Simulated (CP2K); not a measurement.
# PN (phosphorus nitride) at PM3

Aim: the vertical singlet–triplet gap of PN (phosphorus nitride) at PM3, from 2 runs. 

Program for the calculation: CP2K 2026.2.

10 further runs of the same task are left out: 6 that didn't finish, 4 set aside as unsound or not needed.

**Measured values to compare with.**

From NIST CCCBDB, for the gas: dipole moment 2.75 D.

How close the calculation comes is told below.

### Step 1. The system as given

The species is PN (2 atoms), meant as a singlet with charge 0. As SMILES, `N#P`. Geometry: the measured bond length.

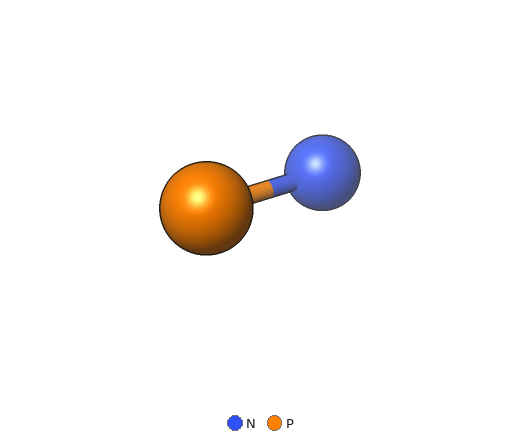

The structure, seen from a chosen angle (nitrogen blue, phosphorus orange).

### Step 2. The energy at PM3

Input file run.inp:

```
&GLOBAL
  PROJECT_NAME run
  RUN_TYPE ENERGY
  PRINT_LEVEL MEDIUM
&END GLOBAL

&FORCE_EVAL
  METHOD Quickstep
  &DFT
    CHARGE 0
    MULTIPLICITY 1
    # Quickstep
    &QS
      METHOD PM3
      EPS_DEFAULT 1.0E-10
      &SE
        &COULOMB
          CUTOFF [angstrom] 50
          RC_RANGE [angstrom] 0
        &END COULOMB
        &EXCHANGE
          CUTOFF [angstrom] 50
          RC_RANGE [angstrom] 0
        &END EXCHANGE
      &END SE
    &END QS
    &POISSON
      PERIODIC NONE
      POISSON_SOLVER ANALYTIC
    &END POISSON
    # self-consistent field
    &SCF
      SCF_GUESS ATOMIC
      EPS_SCF 1.0E-06
      MAX_SCF 80
      ADDED_MOS 8
      &DIAGONALIZATION
        ALGORITHM STANDARD
      &END DIAGONALIZATION
      &MIXING
        METHOD DIRECT_P_MIXING
        ALPHA 0.4
      &END MIXING
    &END SCF
    &PRINT
      &MOMENTS
        PERIODIC F
        REFERENCE COM
        MAX_MOMENT 1
      &END MOMENTS
      &MO ON
        ENERGIES T
        OCCUPATION_NUMBERS T
        NDIGITS 6
        &EACH
          QS_SCF 0
        &END EACH
        ADD_LAST NUMERIC
      &END MO
      &HIRSHFELD OFF
      &END HIRSHFELD
    &END PRINT
  &END DFT
  # atoms, cell and kinds
  &SUBSYS
    # box in angstrom
    &CELL
      ABC [angstrom] 8 8 9.5
      PERIODIC NONE
    &END CELL
    &COORD
      N      0.000000     0.000000     0.000000
      P      0.000000     0.000000     1.490866
    &END COORD
    &TOPOLOGY
      &CENTER_COORDINATES
      &END CENTER_COORDINATES
    &END TOPOLOGY
  &END SUBSYS
&END FORCE_EVAL
```

On the command line:

```console
$ OMP_NUM_THREADS=1 cp2k.psmp -i run.inp > run.out 2>&1
```

Log:

```text
CP2K| version string:                                       CP2K version 2026.2
[...]
 GLOBAL| Method name                                                        CP2K
[...]
 GLOBAL| Run type                                                         ENERGY
[...]
 *** WARNING in qs_environment.F:2210 :: More added MOs requested than     ***
 *** available. The full set of unoccupied MOs will be used. Use           ***
 *** 'ADDED_MOS -1' to always use all available MOs and to get rid of this ***
[...]
                             - Atoms:                                          2
[...]
                             - Spherical basis functions:                      8
[...]
 Number of electrons:                                                         10
[...]
     1 P_Mix/Diag. 0.40E+00    0.0     0.97844701        -8.6605777447 -8.66E+00
[...]
    14 DIIS/Diag.  0.12E-06    0.0     0.00000019       -10.3701793193 -3.73E-12
  *** SCF run converged in    14 steps ***
  Core-core repulsion energy [eV]:                            175.78406674275905
  Core Hamiltonian energy [eV]:                              -437.49458304322837
  Two-electron integral energy [eV]:                          -40.95282763506134
  Electronic energy [eV]:                                    -457.97099686075910
  Total energy [eV]:                                         -282.18693011799996
  Atomic reference energy [eV]:                               283.75011798854695
  Heat of formation [kcal/mol]:                                36.04797151506614
[...]
 SE_DIPOLE| Moment [Debye]         -0.00000000       0.00000000      -2.29646056
 SE_DIPOLE| Derivative [a.u.]       0.00000000       0.00000000       0.00000000
 ENERGY| Total FORCE_EVAL ( QS ) energy [hartree]            -10.370179319270822
[...]
```

Wall time 0.97 s (1 thread of Intel Xeon Platinum 8488C (Sapphire Rapids), shared host); peak memory 0.19 GiB.

### Step 3. The triplet, same level

Input file run.inp:

```
&GLOBAL
    PROJECT run
    RUN_TYPE ENERGY
    PRINT_LEVEL MEDIUM
&END GLOBAL
&FORCE_EVAL
    METHOD QUICKSTEP
    &DFT
        MULTIPLICITY 3
        UKS T
        ! Quickstep
        &QS
            METHOD PM3
            EPS_DEFAULT 1.0E-10
            &SE
                &COULOMB
                    CUTOFF [angstrom] 50
                    RC_RANGE [angstrom] 0
                &END COULOMB
                &EXCHANGE
                    CUTOFF [angstrom] 50
                    RC_RANGE [angstrom] 0
                &END EXCHANGE
            &END SE
        &END QS
        &POISSON
            PERIODIC NONE
            POISSON_SOLVER ANALYTIC
        &END POISSON
        &SCF
            SCF_GUESS ATOMIC
            EPS_SCF 1.0E-06
            MAX_SCF 80
            ADDED_MOS 8
            &DIAGONALIZATION
                ALGORITHM STANDARD
            &END DIAGONALIZATION
            &MIXING
                METHOD DIRECT_P_MIXING
                ALPHA 0.4
            &END MIXING
        &END SCF
        &PRINT
            &MOMENTS
                PERIODIC F
                REFERENCE COM
                MAX_MOMENT 1
            &END MOMENTS
            &MO ON
                ENERGIES T
                OCCUPATION_NUMBERS T
                NDIGITS 6
                &EACH
                    QS_SCF 0
                &END EACH
                ADD_LAST NUMERIC
            &END MO
            &HIRSHFELD OFF
            &END HIRSHFELD
        &END PRINT
    &END DFT
    ! structure
    &SUBSYS
        &CELL
            ABC 8 8 9.5
            PERIODIC NONE
        &END CELL
        &COORD
            N      0.000000     0.000000     0.000000
            P      0.000000     0.000000     1.490866
        &END COORD
        &TOPOLOGY
            &CENTER_COORDINATES
            &END CENTER_COORDINATES
        &END TOPOLOGY
    &END SUBSYS
&END FORCE_EVAL
```

On the command line:

```console
$ OMP_NUM_THREADS=1 cp2k.psmp run.inp > run.out
```

Log:

```text
CP2K| version string:                                       CP2K version 2026.2
[...]
 GLOBAL| Method name                                                        CP2K
[...]
 GLOBAL| Run type                                                         ENERGY
[...]
 *** WARNING in qs_environment.F:2191 :: More ADDED_MOs requested for beta ***
 *** spin than available.                                                  ***
 *** WARNING in qs_environment.F:2210 :: More added MOs requested than     ***
 *** available. The full set of unoccupied MOs will be used. Use           ***
 *** 'ADDED_MOS -1' to always use all available MOs and to get rid of this ***
[...]
                             - Atoms:                                          2
[...]
                             - Spherical basis functions:                      8
[...]
 Number of electrons:                                                          6
[...]
     1 P_Mix/Diag. 0.40E+00    0.0     0.55861575        -8.6605777447 -8.66E+00
[...]
    20 DIIS/Diag.  0.12E-06    0.0     0.00000083       -10.2744419053 -3.05E-12
  *** SCF run converged in    20 steps ***
  Core-core repulsion energy [eV]:                            175.78406674275905
  Core Hamiltonian energy [eV]:                              -431.70178488611316
  Two-electron integral energy [eV]:                          -47.32812890737180
  Electronic energy [eV]:                                    -455.36584933979901
  Total energy [eV]:                                         -279.58178259703999
  Atomic reference energy [eV]:                               283.75011798854695
  Heat of formation [kcal/mol]:                                96.12410529113798
[...]
 SE_DIPOLE| Moment [Debye]          0.00000000      -0.00000000      -0.81873530
 SE_DIPOLE| Derivative [a.u.]       0.00000000       0.00000000       0.00000000
 ENERGY| Total FORCE_EVAL ( QS ) energy [hartree]            -10.274441905301252
[...]
```

Wall time 0.96 s (1 thread of Intel Xeon Platinum 8488C (Sapphire Rapids), shared host); peak memory 0.19 GiB.

### Step 4. Results

At PM3:

| quantity | value |
| --- | --- |
| singlet: total energy | -10.37018 Eh |
| singlet: dipole moment | 2.30 D |
| singlet: HOMO energy | -10.63 eV |
| singlet: LUMO energy | -0.84 eV |
| singlet: HOMO–LUMO gap | 9.79 eV |
| singlet: heat of formation | 36.0 kcal/mol |
| triplet: total energy | -10.27444 Eh |
| triplet: dipole moment | 0.82 D |
| triplet: HOMO energy (highest over α and β) | -7.49 eV |
| triplet: LUMO energy (lowest over α and β) | -3.30 eV |
| triplet: heat of formation | 96.1 kcal/mol |
| vertical energy of the triplet above the singlet | 2.605 eV |

At this shape the triplet lies 2.61 eV (251 kJ/mol) above the singlet. The measured dipole moment is 2.75 D (NIST CCCBDB); the computed value is 0.45 D (16 %) too low.
